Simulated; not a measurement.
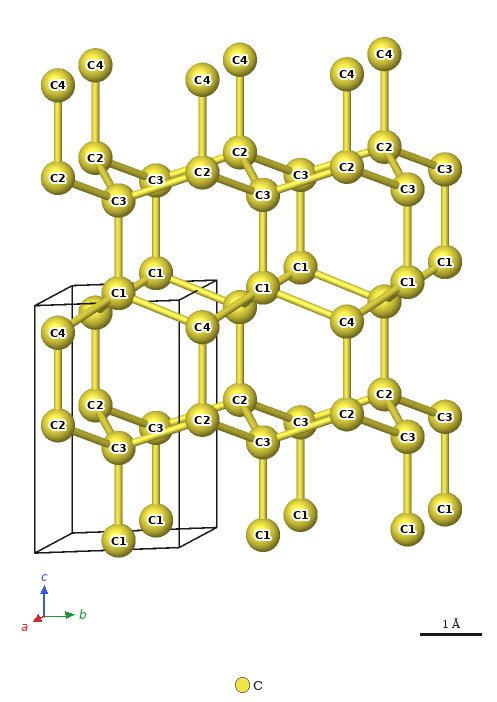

**Figure 1.** The input geometry (ball-and-stick view of the cell of the calculation, repeated 2 × 3 × 2, seen slightly off an axis; atoms are numbered from 1 in the order of the input).

## Geometry relaxation of C (part 1 of 2)

- system: C (4 atoms in the cell)
- method: DFT LDA, scalar-relativistic, plane waves, PAW, no spin polarisation

The structure derives from an entry of the Crystallography Open Database. It belongs to a series of runs on one base structure; here: relaxed at 22 GPa. Figures and captions count atoms from 1; the log counts them from 0 in places.

The input
```yaml
crystal:
  lattice:
    - [2.4644801603, 0.0, 0.0]
    - [-1.2322400802, 2.1343024259, 0.0]
    - [0.0, 0.0, 4.1057978517]
  atoms:
    - { symbol: C, position: [0.3333333333, 0.6666666667, 0.0629256054] }
    - { symbol: C, position: [0.6666666667, 0.3333333333, 0.5629256054] }
    - { symbol: C, position: [0.3333333333, 0.6666666667, 0.4370743946] }
    - { symbol: C, position: [0.6666666667, 0.3333333333, 0.9370743946] }
basis:
  ecutwfc: 420
kpoints:
  mp_grid: { grid: [12, 12, 6] }
hamiltonian:
  xc: lda
scf:
  occupations: { method: fixed }
output:
  forces: true
  stress: true
  eigenvalues: true
  write_density: true
  write_potential: true
  elf: true
  volumetric_format: npy
relax:
  adjacent_minimum: "off"
  f_tol: 0.001
  max_steps: 60
  cell: { stress_tol: 0.02, p_target: 22.0 }
```

Run as:
```bash
dft run input.yaml --threads 1 --pin off --max-ram 3072MiB --backend cpu --events-out ev --progress --plain --runs-dir out
```

The program's output
```
Engine: dft, x86_64-unknown-linux-gnu
Pseudopotentials: kind: paw
Pseudopotential: C, paw, valence charge 4, recommended cutoff 420 eV (normal), C.paw
Functional definition: SPW92
  exchange = slater_x
  correlation = pw_c
Crystal: 4 atoms, lattice volume = 21.596 Å³
Basis set: ecut = 420 eV, 391 PW (Γ)
Bands: 12, of which v1, the nominal top of the filled ones, is band 8 counted from 1 (7 counted from 0)
Symmetry: 24 space group operations
Space group: P63/mmc (ITA 194), of the structure as read, at distance tolerance 2.8e-5 Å
k-points: 76 of 864
Non-local potential: C, projectors of the file, l = 0: 2, l = 1: 2, l = 2: 1
PAW form: soft (Blöchl's): semilocal exchange-correlation on the pseudo side does not see the compensation charge
PAW frozen core: C, regenerated for the run's functional, and the local potential with it (the file was generated under x = pbe(κ = 0.804, μ = 0.2195149727645171), c = pbe(β = 0.06672455060314922))
PAW one-centre angular grid: C, 110 points (default); XC on 64 Gauss nodes
Initial density: superposition of atomic densities (neutral atoms: chi_scale 0, normalization atom), corrected by the library's trained network
Initial wavefunctions: pseudopotential atomic-orbital guess
Functional: x = slater, c = lda
SCF iter   1: F=—  HF=-971.857580 eV  |F-HF|=—  |Δ(HF+E_count)|=         —  Δρ=9.49e-3  dr2=9.71e-3  ethr=1.77e-3  ⟨swp⟩=4.5  Hψ=4763  notcnv=0  defer=122
preconditioner: auto → none  [insulator: Δε(μ)=2.913 eV  Ē_g=17.369 eV  n_scr=2 (ndim 8)  ℏωp=32.0 eV  f_vac=0.000  ε∞_Penn≈4.4]
SCF iter   2: F=—  HF=-971.854079 eV  |F-HF|=—  |Δ(HF+E_count)|=   3.50e-3  Δρ=4.20e-3  dr2=1.58e-3  ethr=6.07e-5  ⟨swp⟩=2.0  Hψ=1664  notcnv=0  defer=144
SCF iter   3: F=—  HF=-971.853470 eV  |F-HF|=—  |Δ(HF+E_count)|=   6.10e-4  Δρ=3.73e-4  dr2=9.10e-6  ethr=9.89e-6  ⟨swp⟩=2.7  Hψ=1591  notcnv=0  defer=147
SCF iter   4: F=—  HF=-971.853466 eV  |F-HF|=—  |Δ(HF+E_count)|=   3.82e-6  Δρ=2.25e-5  dr2=5.46e-8  ethr=5.69e-8  ⟨swp⟩=2.0  Hψ=1187  notcnv=0  defer=8
iter 5 did not close the SCF: its close was put off for the readings that it lacked (scf_convergence_deferred on its scf_iter line)
SCF iter   5: F=-971.853466 eV  HF=-971.853466 eV  |F-HF|=1.69e-11  |Δ(HF+E_count)|=   1.86e-8  Δρ=6.16e-6  dr2=1.84e-9  ethr=3.41e-10  ⟨swp⟩=2.2  Hψ=1502  notcnv=0  defer=9
SCF iter   6: F=-971.853466 eV  HF=-971.853466 eV  |F-HF|=1.16e-11  |Δ(HF+E_count)|=  1.06e-10  Δρ=4.10e-7  dr2=2.30e-11  ethr=1.15e-11  ⟨swp⟩=6.7  Hψ=5725  notcnv=0
SCF 1 converged in 6 iterations: F = -971.853466 eV  dr2 = 2.30e-11
  greatest PAW one-centre occupation: 0.646 electrons in one spin orbital (limit 2), on the C atom at site 3 (counted from 0), in its partial waves of l = 0
relax step   1: F+E_penalty+E_count = -971.85346595 eV  Δ(F+E_penalty+E_count) = +0.000e0 eV  max|allowed force component| = 3.550e-5 eV/Å  Δτ_max = 0.0000 Å  P = +10.994 GPa  Ω = 21.596 Å³  (6 SCF iters, dr2 threshold 1.00e-7 eV, accepted)
Crystal: 4 atoms, lattice volume = 21.305 Å³
Initial density: handed on by an earlier stage of this run
Initial wavefunctions: those handed on with the density
iter 1 solved again at ethr=1.91e-5 eV; its pass at ethr=3.10e-3 eV (dr2=3.05e-3 eV) is discarded
SCF iter   1: F=—  HF=-971.830707 eV  |F-HF|=—  |Δ(HF+E_count)|=         —  Δρ=4.00e-3  dr2=2.86e-3  ethr=1.91e-5  ⟨swp⟩=1.0  Hψ=5024  notcnv=0  defer=129
preconditioner: auto → none  [insulator: Δε(μ)=2.914 eV  Ē_g=17.544 eV  n_scr=2 (ndim 8)  ℏωp=32.2 eV  f_vac=0.000  ε∞_Penn≈4.4]
SCF iter   2: F=—  HF=-971.829563 eV  |F-HF|=—  |Δ(HF+E_count)|=   1.14e-3  Δρ=1.32e-3  dr2=3.24e-4  ethr=1.79e-5  ⟨swp⟩=3.0  Hψ=1659  notcnv=0  defer=147
SCF iter   3: F=—  HF=-971.829434 eV  |F-HF|=—  |Δ(HF+E_count)|=   1.28e-4  Δρ=9.64e-5  dr2=6.84e-7  ethr=2.02e-6  ⟨swp⟩=2.2  Hψ=1667  notcnv=0  defer=147
SCF iter   4: F=-971.829435 eV  HF=-971.829435 eV  |F-HF|=1.59e-10  |Δ(HF+E_count)|=   3.35e-7  Δρ=4.78e-6  dr2=3.42e-9  ethr=2.50e-9  ⟨swp⟩=11.0  Hψ=7196  notcnv=0
SCF 2 converged in 4 iterations: F = -971.829435 eV  dr2 = 3.42e-9
  greatest PAW one-centre occupation: 0.648 electrons in one spin orbital (limit 2), on the C atom at site 3 (counted from 0), in its partial waves of l = 0
relax step   2: F+E_penalty+E_count = -971.82943451 eV  Δ(F+E_penalty+E_count) = +2.403e-2 eV  max|allowed force component| = 1.959e-4 eV/Å  Δτ_max = 0.0002 Å  P = +18.216 GPa  Ω = 21.305 Å³  energy of the carried Pulay correction = +2.449e-3 eV  (4 SCF iters, dr2 threshold 4.00e-7 eV, accepted)
Crystal: 4 atoms, lattice volume = 21.156 Å³
iter 1 solved again at ethr=5.24e-6 eV; its pass at ethr=3.10e-3 eV (dr2=8.39e-4 eV) is discarded
SCF iter   1: F=—  HF=-971.812267 eV  |F-HF|=—  |Δ(HF+E_count)|=         —  Δρ=2.11e-3  dr2=7.86e-4  ethr=5.24e-6  ⟨swp⟩=1.6  Hψ=4921  notcnv=0  defer=65
preconditioner: auto → none  [insulator: Δε(μ)=2.865 eV  Ē_g=17.624 eV  n_scr=2 (ndim 8)  ℏωp=32.3 eV  f_vac=0.000  ε∞_Penn≈4.4]
SCF iter   2: F=—  HF=-971.811952 eV  |F-HF|=—  |Δ(HF+E_count)|=   3.15e-4  Δρ=6.97e-4  dr2=8.92e-5  ethr=4.91e-6  ⟨swp⟩=3.0  Hψ=1661  notcnv=0  defer=147
SCF iter   3: F=—  HF=-971.811918 eV  |F-HF|=—  |Δ(HF+E_count)|=   3.44e-5  Δρ=5.12e-5  dr2=1.91e-7  ethr=2.50e-9  ⟨swp⟩=9.9  Hψ=8061  notcnv=0
SCF iter   4: F=-971.811918 eV  HF=-971.811918 eV  |F-HF|=1.18e-10  |Δ(HF+E_count)|=   8.08e-8  Δρ=2.35e-6  dr2=8.76e-10  ethr=1.19e-9  ⟨swp⟩=5.8  Hψ=5166  notcnv=0
SCF 3 converged in 4 iterations: F = -971.811918 eV  dr2 = 8.76e-10
  greatest PAW one-centre occupation: 0.650 electrons in one spin orbital (limit 2), on the C atom at site 3 (counted from 0), in its partial waves of l = 0
relax step   3: F+E_penalty+E_count = -971.81191789 eV  Δ(F+E_penalty+E_count) = +1.752e-2 eV  max|allowed force component| = 2.175e-3 eV/Å  Δτ_max = 0.0001 Å  P = +22.094 GPa  Ω = 21.156 Å³  energy of the carried Pulay correction = +3.720e-3 eV  (4 SCF iters, dr2 threshold 4.00e-7 eV, accepted)
Crystal: 4 atoms, lattice volume = 21.159 Å³
iter 1 solved again at ethr=2.94e-9 eV; its pass at ethr=3.10e-3 eV (dr2=4.70e-7 eV) is discarded
SCF iter   1: F=—  HF=-971.812370 eV  |F-HF|=—  |Δ(HF+E_count)|=         —  Δρ=5.24e-5  dr2=4.45e-7  ethr=2.94e-9  ⟨swp⟩=2.0  Hψ=5129  notcnv=0
preconditioner: auto → none  [insulator: Δε(μ)=2.842 eV  Ē_g=17.618 eV  n_scr=2 (ndim 8)  ℏωp=32.3 eV  f_vac=0.000  ε∞_Penn≈4.4]
SCF iter   2: F=-971.812370 eV  HF=-971.812370 eV  |F-HF|=2.74e-8  |Δ(HF+E_count)|=   1.75e-7  Δρ=1.82e-5  dr2=5.09e-8  ethr=3.73e-10  ⟨swp⟩=6.9  Hψ=6624  notcnv=0
SCF 4 converged in 2 iterations: F = -971.812370 eV  dr2 = 5.09e-8
relax step   4: F+E_penalty+E_count = -971.81237028 eV  Δ(F+E_penalty+E_count) = -4.524e-4 eV  max|allowed force component| = 2.371e-4 eV/Å  Δτ_max = 0.0000 Å  P = +22.002 GPa  Ω = 21.159 Å³  energy of the carried Pulay correction = +3.689e-3 eV  (2 SCF iters, dr2 threshold 5.97e-8 eV, accepted)
iter 1 solved again at ethr=3.53e-10 eV; its pass at ethr=3.10e-3 eV (dr2=5.64e-8 eV) is discarded
SCF iter   1: F=—  HF=-971.812385 eV  |F-HF|=—  |Δ(HF+E_count)|=         —  Δρ=1.78e-5  dr2=5.63e-8  ethr=3.53e-10  ⟨swp⟩=1.4  Hψ=4999  notcnv=0
SCF iter   2: F=—  HF=-971.812385 eV  |F-HF|=—  |Δ(HF+E_count)|=   2.11e-8  Δρ=6.09e-6  dr2=6.53e-9  ethr=3.52e-10  ⟨swp⟩=2.0  Hψ=1515  notcnv=0
SCF iter   3: F=-971.812385 eV  HF=-971.812385 eV  |F-HF|=7.28e-12  |Δ(HF+E_count)|=   2.37e-9  Δρ=5.98e-7  dr2=2.51e-11  ethr=1.84e-11  ⟨swp⟩=6.7  Hψ=4300  notcnv=0
SCF 5 converged in 3 iterations: F = -971.812385 eV  dr2 = 2.51e-11
relax step   5: F+E_penalty+E_count = -971.81238481 eV  Δ(F+E_penalty+E_count) = -1.454e-5 eV  max|allowed force component| = 6.608e-5 eV/Å  Δτ_max = 0.0000 Å  P = +21.997 GPa  Ω = 21.159 Å³  energy of the carried Pulay correction = +3.689e-3 eV  (3 SCF iters, dr2 threshold 2.94e-9 eV, accepted)
Initial wavefunctions: pseudopotential atomic-orbital guess (no wavefunctions were taken with the density)
iter 1 solved again at ethr=1.46e-8 eV; its pass at ethr=3.10e-3 eV (dr2=2.34e-6 eV) is discarded
SCF iter   1: F=—  HF=-971.809071 eV  |F-HF|=—  |Δ(HF+E_count)|=         —  Δρ=1.92e-4  dr2=1.11e-6  ethr=1.46e-8  ⟨swp⟩=3.1  Hψ=7392  notcnv=0  defer=145
preconditioner: auto → none  [insulator: Δε(μ)=2.843 eV  Ē_g=17.619 eV  n_scr=2 (ndim 8)  ℏωp=32.3 eV  f_vac=0.000  ε∞_Penn≈4.4]
SCF iter   2: F=—  HF=-971.809072 eV  |F-HF|=—  |Δ(HF+E_count)|=   3.45e-7  Δρ=9.43e-5  dr2=2.42e-7  ethr=6.94e-9  ⟨swp⟩=1.0  Hψ=912  notcnv=0  defer=71
SCF iter   3: F=—  HF=-971.809072 eV  |F-HF|=—  |Δ(HF+E_count)|=   1.27e-7  Δρ=5.08e-6  dr2=6.82e-10  ethr=1.51e-9  ⟨swp⟩=2.0  Hψ=1448  notcnv=0  defer=72
SCF iter   4: F=—  HF=-971.809072 eV  |F-HF|=—  |Δ(HF+E_count)|=  5.91e-10  Δρ=4.22e-7  dr2=8.04e-12  ethr=4.26e-12  ⟨swp⟩=1.8  Hψ=1065  notcnv=0  defer=72
SCF iter   5: F=-971.809072 eV  HF=-971.809072 eV  |F-HF|=0.00e0  |Δ(HF+E_count)|=  1.59e-12  Δρ=2.78e-8  dr2=5.47e-14  ethr=1.00e-12  ⟨swp⟩=7.1  Hψ=4550  notcnv=0
SCF 6 converged in 5 iterations: F = -971.809072 eV  dr2 = 5.47e-14
relax step   6: F+E_penalty+E_count = -971.80907195 eV  Δ(F+E_penalty+E_count) = +3.313e-3 eV  max|allowed force component| = 9.306e-5 eV/Å  Δτ_max = 0.0000 Å  P = +21.751 GPa  Ω = 21.159 Å³  stress off target by 2.52e-1 GPa  SCF on the basis re-selected at this cell (its energy is not comparable with the rows above)  (5 SCF iters)
basis re-selected at this cell: Δ(F+E_penalty+E_count) = +3.313e-3 eV, ΔP = -0.246 GPa vs the last step (what re-selecting the basis moved, of the pressure what is left beyond the Pulay correction that the steps carried, after the strain that the cell walked since its last selection, with what the two solves' SCF thresholds leave and, on support functions, any second-order correction that the steps lacked; it is no measure of the basis error at this ecutwfc). This SCF's stress stands 2.52e-1 GPa from its target on what of the cell is left free (relax.cell.stress_tol is 2.00e-2 GPa) and its largest allowed force component is 9.31e-5 eV/Å (relax.f_tol is 1.00e-3 eV/Å): not within both, so this SCF does not close the relaxation
Crystal: 4 atoms, lattice volume = 21.150 Å³
iter 1 solved again at ethr=2.13e-8 eV; its pass at ethr=3.10e-3 eV (dr2=3.41e-6 eV) is discarded
SCF iter   1: F=—  HF=-971.807860 eV  |F-HF|=—  |Δ(HF+E_count)|=         —  Δρ=1.35e-4  dr2=3.20e-6  ethr=2.13e-8  ⟨swp⟩=1.0  Hψ=4860  notcnv=0
preconditioner: auto → none  [insulator: Δε(μ)=2.843 eV  Ē_g=17.624 eV  n_scr=2 (ndim 8)  ℏωp=32.3 eV  f_vac=0.000  ε∞_Penn≈4.4]
SCF iter   2: F=—  HF=-971.807858 eV  |F-HF|=—  |Δ(HF+E_count)|=   1.28e-6  Δρ=4.45e-5  dr2=3.63e-7  ethr=2.00e-8  ⟨swp⟩=2.0  Hψ=1510  notcnv=0
SCF iter   3: F=-971.807858 eV  HF=-971.807858 eV  |F-HF|=2.89e-10  |Δ(HF+E_count)|=   1.45e-7  Δρ=3.27e-6  dr2=7.74e-10  ethr=9.91e-10  ⟨swp⟩=9.0  Hψ=6447  notcnv=0
SCF 7 converged in 3 iterations: F = -971.807858 eV  dr2 = 7.74e-10
relax step   7: F+E_penalty+E_count = -971.80785830 eV  Δ(F+E_penalty+E_count) = +1.214e-3 eV  max|allowed force component| = 1.572e-4 eV/Å  Δτ_max = 0.0000 Å  P = +21.998 GPa  Ω = 21.150 Å³  energy of the carried Pulay correction = +7.908e-5 eV  (3 SCF iters, dr2 threshold 1.59e-7 eV, accepted)
iter 1 solved again at ethr=5.54e-9 eV; its pass at ethr=3.10e-3 eV (dr2=8.86e-7 eV) is discarded
SCF iter   1: F=—  HF=-971.807760 eV  |F-HF|=—  |Δ(HF+E_count)|=         —  Δρ=7.20e-6  dr2=2.35e-9  ethr=5.54e-9  ⟨swp⟩=3.2  Hψ=7564  notcnv=0  defer=145
preconditioner: auto → none  [insulator: Δε(μ)=2.842 eV  Ē_g=17.624 eV  n_scr=2 (ndim 8)  ℏωp=32.3 eV  f_vac=0.000  ε∞_Penn≈4.4]
SCF iter   2: F=—  HF=-971.807760 eV  |F-HF|=—  |Δ(HF+E_count)|=  9.81e-10  Δρ=3.39e-6  dr2=5.02e-10  ethr=1.47e-11  ⟨swp⟩=2.2  Hψ=1311  notcnv=0  defer=145
SCF iter   3: F=-971.807760 eV  HF=-971.807760 eV  |F-HF|=4.55e-13  |Δ(HF+E_count)|=  2.43e-11  Δρ=1.92e-7  dr2=1.38e-12  ethr=1.00e-12  ⟨swp⟩=7.5  Hψ=5661  notcnv=0
SCF 8 converged in 3 iterations: F = -971.807760 eV  dr2 = 1.38e-12
  greatest PAW one-centre occupation: 0.650 electrons in one spin orbital (limit 2), on the C atom at site 2 (counted from 0), in its partial waves of l = 0
relax step   8: F+E_penalty+E_count = -971.80775984 eV  Δ(F+E_penalty+E_count) = +9.846e-5 eV  max|allowed force component| = 1.884e-4 eV/Å  Δτ_max = 0.0000 Å  P = +21.995 GPa  Ω = 21.150 Å³  stress off target by 6.05e-3 GPa  SCF on the basis re-selected at this cell (its energy is not comparable with the rows above)  (3 SCF iters)
```

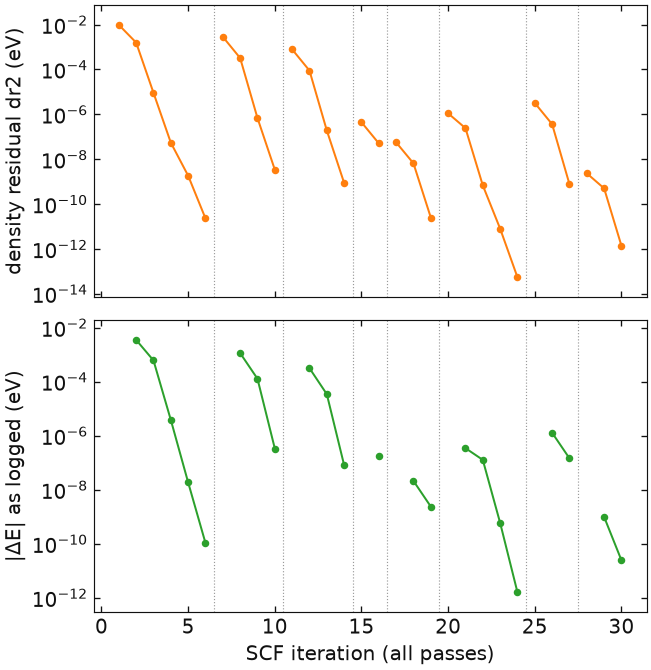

**Figure 2.** Convergence of the self-consistent field: density residual dr2 and size of the energy change against the SCF iteration. The dotted lines part the SCF passes of the relaxation: geometry steps, rejected trials and re-solves on a re-selected basis. The 8 passes take 2 to 6 iterations each, 30 in all.

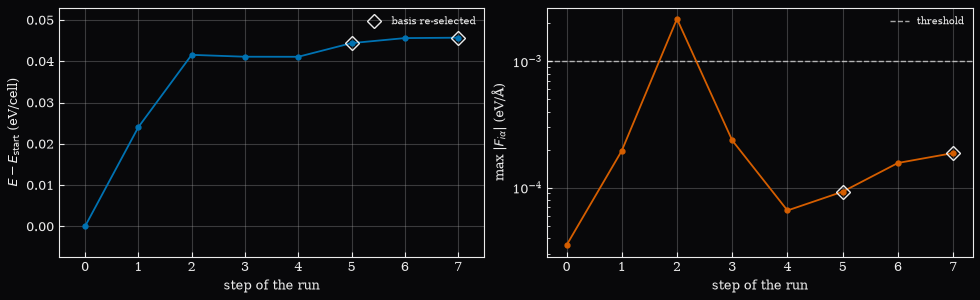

**Figure 3.** Progress of the relaxation, step by step (the first geometry is step 0 here and step 1 in the log).

Run time: the LDA cell relaxation behind this (4 atoms in its input) needed 9.5 s (wall time) on one thread of Intel Xeon Platinum 8259CL (Skylake/Cascade Lake), with a peak memory of 0.35 GiB. The host was shared, and the program was a development build.
